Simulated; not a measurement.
# Quasiparticle gap of LiGaO2 (Pna2_1)

Aim: the quasiparticle gap of LiGaO2 (Pna2_1), starting from LDA.

Calculated with an electronic-structure code; LDA, then G0W0 on it, plane waves, PAW.

## (1) The starting structure

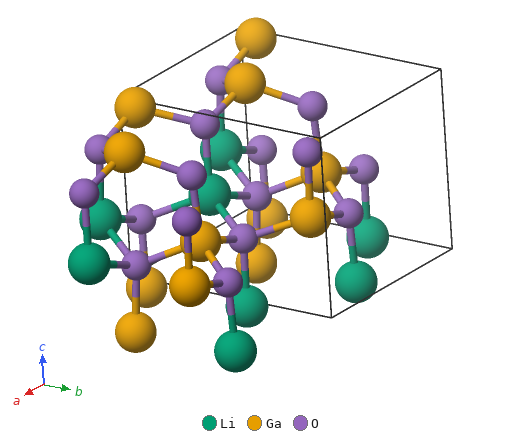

The cell as given, slightly off an axis (lithium teal, gallium orange, oxygen purple). 2×1×1 cells are drawn. Some periodic images of atoms are drawn too.

The cell and positions come from the Crystallography Open Database and are kept as given unless a step says otherwise.

The logs state that the PAW files were generated under PBE.

## (2) The LDA band structure

Levels along a band path and on the mesh show where this functional puts the band edges.

This step: DFT, LDA, plane waves, PAW; PAW set soft_1.

input.yaml

```yaml
crystal:
  lattice:
    - [5.395, 0.0, 0.0]
    - [0.0, 6.367, 0.0]
    - [0.0, 0.0, 5.005]
  atoms:
    - { symbol: Li, position: [0.418, 0.128, 0.51] }
    - { symbol: Li, position: [0.582, 0.872, 0.01] }
    - { symbol: Li, position: [0.082, 0.628, 0.01] }
    - { symbol: Li, position: [0.918, 0.372, 0.51] }
    - { symbol: Ga, position: [0.08226, 0.12627, 0.0] }
    - { symbol: Ga, position: [0.91774, 0.87373, 0.5] }
    - { symbol: Ga, position: [0.41774, 0.62627, 0.5] }
    - { symbol: Ga, position: [0.58226, 0.37373, 0.0] }
    - { symbol: O, position: [0.0682, 0.1117, 0.3695] }
    - { symbol: O, position: [0.9318, 0.8883, 0.8695] }
    - { symbol: O, position: [0.4318, 0.6117, 0.8695] }
    - { symbol: O, position: [0.5682, 0.3883, 0.3695] }
    - { symbol: O, position: [0.4069, 0.1376, 0.8937] }
    - { symbol: O, position: [0.5931, 0.8624, 0.3937] }
    - { symbol: O, position: [0.0931, 0.6376, 0.3937] }
    - { symbol: O, position: [0.9069, 0.3624, 0.8937] }
kpoints:
  mp_grid: { grid: [4, 4, 6] }
  band_path:
    path:
      - [[0.0, 0.0, 0.0], [0.5, 0.0, 0.0], [0.5, 0.5, 0.0], [0.0, 0.5, 0.0], [0.0, 0.0, 0.0], [0.0, 0.0, 0.5], [0.5, 0.0, 0.5], [0.5, 0.5, 0.5], [0.0, 0.5, 0.5], [0.0, 0.0, 0.5]]
      - [[0.5, 0.0, 0.0], [0.5, 0.0, 0.5]]
      - [[0.0, 0.5, 0.0], [0.0, 0.5, 0.5]]
      - [[0.5, 0.5, 0.0], [0.5, 0.5, 0.5]]
    npoints: 10
hamiltonian:
  xc: lda
  pseudopotentials: { kind: paw, paw: { folder: soft_1 }, xc_functional: pbe }
scf:
  occupations: { method: fermi_dirac, width: 0.02 }
  n_extra_bands: 9
output:
  eigenvalues: true
  write_density: true
  write_potential: true
  elf: true
  volumetric_format: npy
```

Launch:

```bash
$ dft run input.yaml --threads 3 --pin off --max-ram 92160MiB --backend cuda --events-out ev --progress --plain --runs-dir out --devices 1 --max-vram 13GiB
```

Numbers of over 12 decimals in the logs are rounded to 6 here.

The program printed:

```text
scf.n_extra_bands = 9 over 56 filled bands (N_el = 112.0): the run solves 65 bands
GPUs: using 1 of 1 available (devices: 1).
Engine: dft, x86_64-unknown-linux-gnu
Pseudopotentials: kind: paw
Pseudopotential: Li, paw, valence charge 3, recommended cutoff 420 eV (normal), soft_1/Li.paw
Pseudopotential: Ga, paw, valence charge 13, recommended cutoff 420 eV (normal), soft_1/Ga.paw
Pseudopotential: O, paw, valence charge 6, recommended cutoff 420 eV (normal), soft_1/O.paw
Functional definition: SPW92
  exchange = slater_x
  correlation = pw_c
device memory: the entry about to start is reckoned to put 4.7 GiB on a device that reports 53.1 GiB free (of which the cap on the GPU budget leaves the run 13.0 GiB)
GPU FFT provider: cuFFT
GPU libraries: cuBLAS 13.8.2, cuFFT 12.4.0, cuSOLVER 12.3.4
Crystal: 16 atoms, lattice volume = 171.922 Å³
Basis set: ecut = 420 eV, 3371 PW (Γ)
Bands: 65, of which v1, the nominal top of the filled ones, is band 56 counted from 1 (55 counted from 0)
Symmetry: 4 space group operations
Space group: Pna21 (ITA 33), of the structure as read, at distance tolerance 5.6e-5 Å
k-points: 36 of 96 (time reversal used)
Non-local potential: Li, projectors of the file, l = 0: 3, l = 1: 2, l = 2: 1
Non-local potential: Ga, projectors of the file, l = 0: 2, l = 1: 2, l = 2: 3, l = 3: 1
Non-local potential: O, projectors of the file, l = 0: 2, l = 1: 2, l = 2: 1
PAW form: soft (Blöchl's): semilocal exchange-correlation on the pseudo side does not see the compensation charge
PAW frozen core: Ga, regenerated for the run's functional, and the local potential with it (the file was generated under x = pbe(κ = 0.804, μ = 0.219515), c = pbe(β = 0.066725))
PAW frozen core: O, regenerated for the run's functional, and the local potential with it (the file was generated under x = pbe(κ = 0.804, μ = 0.219515), c = pbe(β = 0.066725))
PAW one-centre angular grid: Li, 110 points (default); XC on 64 Gauss nodes
PAW one-centre angular grid: Ga, 590 points (default); XC on 64 Gauss nodes
PAW one-centre angular grid: O, 110 points (default); XC on 64 Gauss nodes
Initial density: superposition of atomic densities (chi_scale 0.1, normalization cell, long waves kept (reshape's long-wave potential 0.03 eV rms))
Initial wavefunctions: pseudopotential atomic-orbital guess
GPU buffer pool allocated for 64800 grid points (all kernels)
GPU transforms: local potential and band sums: pruned to the plane-wave sphere, on 40×45×36
Functional: x = slater, c = lda
SCF iter   1: F=—  HF=-20094.360790 eV  |F-HF|=—  |Δ(HF+E_count)|=         —  Δρ=1.14e-1  dr2=1.08e1  ethr=3.10e-3  ⟨swp⟩=6.1  Hψ=8107  notcnv=0
preconditioner: auto → Resta (q_TF=auto, 2.540 Å⁻¹)  ε∞=3.8  [insulator: Δε(μ)=3.937 eV  Ē_g=17.157 eV  σ=0.020 eV  W_gap=1.00  n_scr=44 (ndim 8)  ℏωp=28.9 eV  f_vac=0.000  D(μ)=0.00/eV (n_scr^D=0)  ε∞_Penn≈3.8]
SCF iter   2: F=—  HF=-20091.108371 eV  |F-HF|=—  |Δ(HF+E_count)|=    3.25e0  Δρ=4.79e-2  dr2=2.20e0  ethr=3.10e-3  ⟨swp⟩=2.2  Hψ=4588  notcnv=0  defer=99
SCF iter   3: F=—  HF=-20090.149294 eV  |F-HF|=—  |Δ(HF+E_count)|=   9.59e-1  Δρ=1.50e-2  dr2=3.19e-1  ethr=1.96e-3  ⟨swp⟩=2.0  Hψ=4050  notcnv=0  defer=99
SCF iter   4: F=—  HF=-20090.010950 eV  |F-HF|=—  |Δ(HF+E_count)|=   1.38e-1  Δρ=5.42e-3  dr2=3.86e-2  ethr=2.85e-4  ⟨swp⟩=2.1  Hψ=4377  notcnv=0  defer=102
SCF iter   5: F=—  HF=-20090.030880 eV  |F-HF|=—  |Δ(HF+E_count)|=   1.99e-2  Δρ=3.80e-3  dr2=1.68e-2  ethr=3.45e-5  ⟨swp⟩=2.2  Hψ=4246  notcnv=0  defer=102
SCF iter   6: F=—  HF=-20090.026041 eV  |F-HF|=—  |Δ(HF+E_count)|=   4.84e-3  Δρ=5.83e-4  dr2=3.07e-4  ethr=1.50e-5  ⟨swp⟩=2.1  Hψ=4181  notcnv=0  defer=102
SCF iter   7: F=—  HF=-20090.026171 eV  |F-HF|=—  |Δ(HF+E_count)|=   1.30e-4  Δρ=1.24e-4  dr2=1.90e-5  ethr=2.74e-7  ⟨swp⟩=2.0  Hψ=3677  notcnv=0  defer=102
SCF iter   8: F=—  HF=-20090.026542 eV  |F-HF|=—  |Δ(HF+E_count)|=   3.72e-4  Δρ=3.88e-5  dr2=2.12e-6  ethr=1.70e-8  ⟨swp⟩=2.1  Hψ=3881  notcnv=0  defer=102
SCF iter   9: F=—  HF=-20090.026542 eV  |F-HF|=—  |Δ(HF+E_count)|=   3.63e-8  Δρ=2.80e-5  dr2=1.05e-6  ethr=1.89e-9  ⟨swp⟩=2.0  Hψ=4110  notcnv=0  defer=102
SCF iter  10: F=—  HF=-20090.026542 eV  |F-HF|=—  |Δ(HF+E_count)|=   1.61e-7  Δρ=1.06e-5  dr2=1.50e-7  ethr=9.35e-10  ⟨swp⟩=2.1  Hψ=2771  notcnv=0  defer=102
SCF iter  11: F=-20090.026542 eV  HF=-20090.026542 eV  |F-HF|=5.12e-9  |Δ(HF+E_count)|=   2.16e-8  Δρ=2.26e-6  dr2=6.86e-9  ethr=8.93e-11  ⟨swp⟩=9.3  Hψ=6305  notcnv=0
SCF 1 converged in 11 iterations: F = -20090.026542 eV  dr2 = 6.86e-9
  greatest PAW one-centre occupation: 1.000 electrons in one spin orbital (limit 2), on the Li atom at site 3 (counted from 0), in its partial waves of l = 0
device memory: the entry about to start is reckoned to put 3.9 GiB on a device that reports 52.5 GiB free (of which the cap on the GPU budget leaves the run 13.0 GiB)
NSCF: frozen V_eff on 124 k-points
SCF converged after 11 iterations
Free energy (F): -20090.026542 eV
Harris-Foulkes:  -20090.026542 eV  (|F-HF|=5.12e-9)
Internal energy: -20090.026542 eV  (E = F + TS)
E sigma→0 (E₀):  -20090.026542 eV
Fermi energy:    6.030747 eV
--- Per-component energies (eV) ---
  E_band       = -679.247990
  E_kinetic    = 1860.917708
  E_local      = -9749.814825  (includes V_loc(G=0)·N_el)
  E_nonlocal   = 15.162993
  E_hartree    = 5152.940978
  E_xc         = -848.462995
  E_vxc        = -993.847649  (∫ρ·V_xc dr)
  E_paw        = -8995.606825  (= ΣΔE_a)
  E_vpaw       = -2117.555416  (= ΣTr[D̂ρ^β])
  E_aug_tail   = 0.006506  (compensation charges beyond the density's cutoff)
  E_ewald      = -7532.859378
  E_core_change = 7.689297  (= ΣΔE_core)
  E_smearing   = -0.000000  (= −TS)
  E_closure    = 0.000000  (closes the sum)
  Σ components = -20090.026542   (vs F -20090.026542, Δ=0.00e0)
--- Band table (eV; the first three rows and the last of 36) ---
  k-point 0: bands = [... 52 lower, 3.9010, 4.2851, 4.3176, 4.3434, 7.7081, 10.9204, 11.4022, 12.4031, ... 5 higher]
  k-point 1: bands = [... 52 lower, 3.9155, 4.0292, 4.2452, 4.2849, 8.0834, 10.7913, 11.2284, 12.3081, ... 5 higher]
  k-point 2: bands = [... 52 lower, 3.9737, 3.9787, 4.1386, 4.1972, 8.9077, 10.4236, 11.1313, 12.0039, ... 5 higher]
  k-point 35: bands = [... 52 lower, 3.8815, 3.8815, 3.8893, 3.8893, 11.0320, 11.0320, 11.1364, 11.1364, ... 5 higher]
```

It took 14 s on 1 × NVIDIA H100 80GB HBM3 (shared by 6 runs) with 3 threads of AMD EPYC 7R13 (Zen 3), shared host; peak memory 1.1 GiB; 22 s of CPU time.

Reading the cycles: dr2 is the Hartree energy of the density residual (eV), the measure of convergence; HF is the Harris–Foulkes estimate of the energy, which meets the free energy F at convergence.

This step gave:

- filled bands: 56
- gap: 3.365 eV
- valence top at: Γ
- conduction bottom at: Γ
- least direct gap: 3.365 eV

Over mesh and path the gap is 3.365 eV, direct, at k = Γ.

Electronic bands along the path, in eV, zero at the top of the highest nominally filled band:

```
    point  band 53  band 54  band 55  band 56  band 57  band 58  band 59  band 60
        Γ    -0.44    -0.06    -0.03     0.00     3.36     6.58     7.06     8.06
        X    -0.28    -0.28    -0.25    -0.25     5.32     5.32     7.45     7.45
        S    -0.39    -0.39    -0.37    -0.37     5.81     5.81     6.86     6.86
        Y    -0.41    -0.41    -0.20    -0.20     4.86     4.86     8.37     8.37
        Γ    -0.44    -0.06    -0.03     0.00     3.36     6.58     7.06     8.06
        Z    -0.32    -0.32    -0.26    -0.26     5.44     5.44     7.13     7.13
        U    -0.52    -0.52    -0.52    -0.52     6.44     6.44     6.44     6.44
        R    -0.46    -0.46    -0.45    -0.45     6.69     6.69     6.79     6.79
        T    -0.53    -0.53    -0.35    -0.35     5.86     5.86     7.27     7.27
        Z    -0.32    -0.32    -0.26    -0.26     5.44     5.44     7.13     7.13
jump to X    -0.28    -0.28    -0.25    -0.25     5.32     5.32     7.45     7.45
        U    -0.52    -0.52    -0.52    -0.52     6.44     6.44     6.44     6.44
jump to Y    -0.41    -0.41    -0.20    -0.20     4.86     4.86     8.37     8.37
        T    -0.53    -0.53    -0.35    -0.35     5.86     5.86     7.27     7.27
jump to S    -0.39    -0.39    -0.37    -0.37     5.81     5.81     6.86     6.86
        R    -0.46    -0.46    -0.45    -0.45     6.69     6.69     6.79     6.79
```

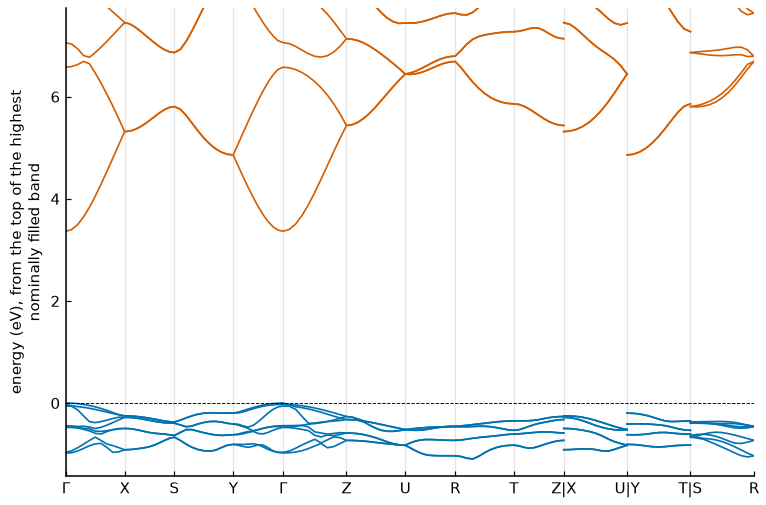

Electronic bands along the path; lines of filled and empty bands in two colours.

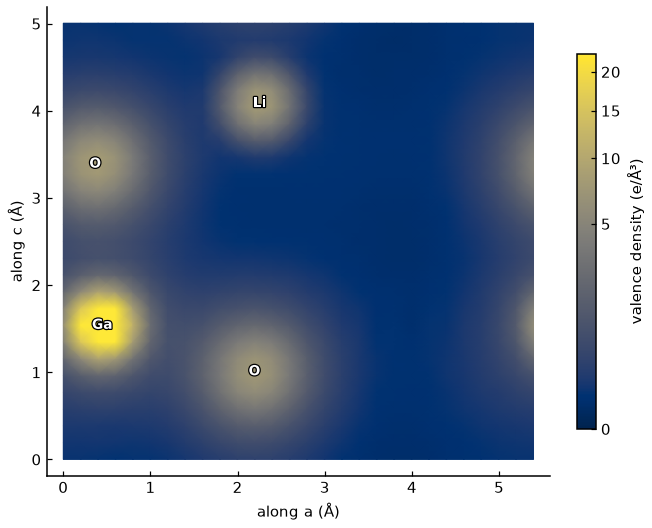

Valence density in the ac plane at fractional y = 0.112, with atoms of Li and Ga and O within 0.2 Å of it. It is the smooth field of the valence electrons, not physical close to the nuclei. The map starts off the cell's origin, so that atoms lie inside it. The colour scale is stretched toward low values.

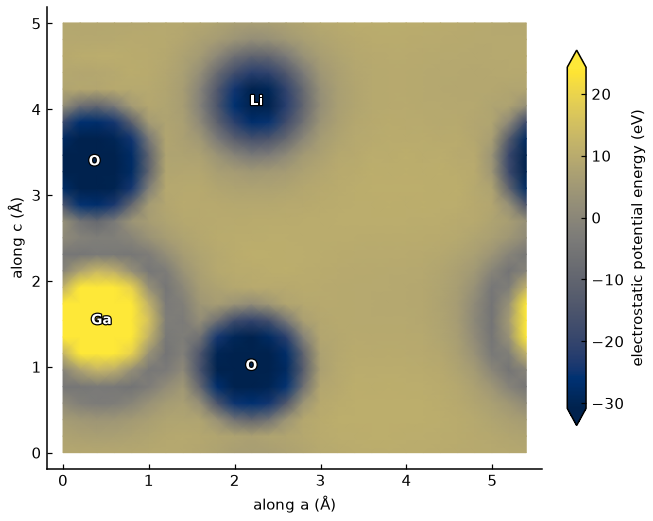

Electrostatic potential energy in the ac plane at fractional y = 0.112, with atoms of Li and Ga and O within 0.2 Å of it. With pseudopotentials it is smooth inside the atoms' cores, unlike the true potential. The map starts off the cell's origin, so that atoms lie inside it.

(Part 1 of 3 ends here.)

[Paths, hosts, dates, memory and timing lines, banners, echoed tables and standing remarks are left out of the program output.]

[Logs are printed without paths, hosts, clocks, repeated set-up lines and the standing remarks that a program may print on its own settings, such as how far it seeks lower states.]

[Runs of the session that timed out or met a known fault of the program may be left out.]

[Cells called generated may have been cut or substituted from an entry of the Crystallography Open Database or the Materials Project.]

[Hosts, paths, dates, database ids (printed as entryN), source tags and the programs' standing remarks are cut or masked in the printed files.]

[Where an RPA ε∞ is given, it is that of the G0W0 mesh and is not shown converged in it. Names of k-points follow the symmetry that the program found, which can be lower than the space group named. Band edges on a path are those of the sampled points; other points can move an edge, and change direct to indirect where valleys lie close.]

[Hybrid gaps are those of their k-mesh and are not shown converged in it.]
